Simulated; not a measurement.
# SnCl₄: crystal structure

SnCl₄, monoclinic, space group P2₁/c (No. 14), a = 10.190 Å, b = 6.988 Å, c = 10.403 Å and β = 104.7°. Cell and atoms were relaxed with PBEsol.

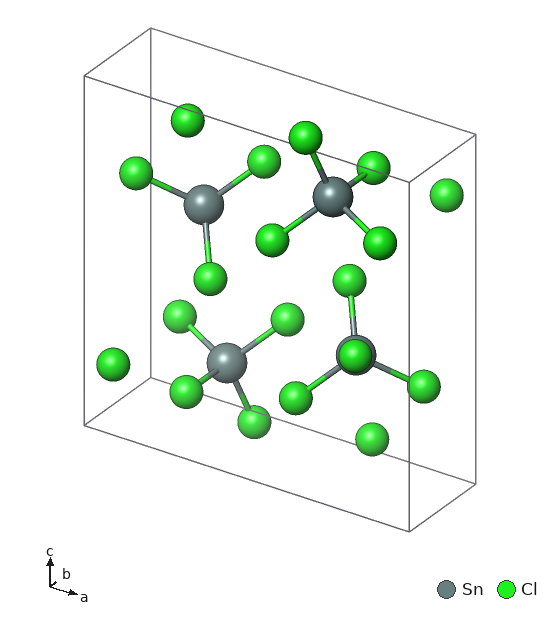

The frame is the conventional cell. Atoms beyond the cell are drawn where they complete the neighbours of those inside.

## Read from the plot

1. By how many Cl atoms is Sn surrounded, and in which shape?
2. And seen from Cl: to which atoms is it bound?
3. Which formula do these two numbers give?

## Answers

1. Four Cl, at the corners of a regular tetrahedron, 2.30 Å away.
2. To one Sn.
3. Each Sn has 4 bonds to Cl and each Cl has 1 to Sn, so there are 4/1 = 4 Cl for each Sn: SnCl₄.

Whether SnCl₄ takes this structure at room conditions isn't tested here.

Measured cost: 2.1 min on 4 threads of Arm Neoverse V2, shared host (cell relaxation, PBEsol, SnCl4, 20 atoms, k-mesh 3×4×3, cutoff 420 eV).
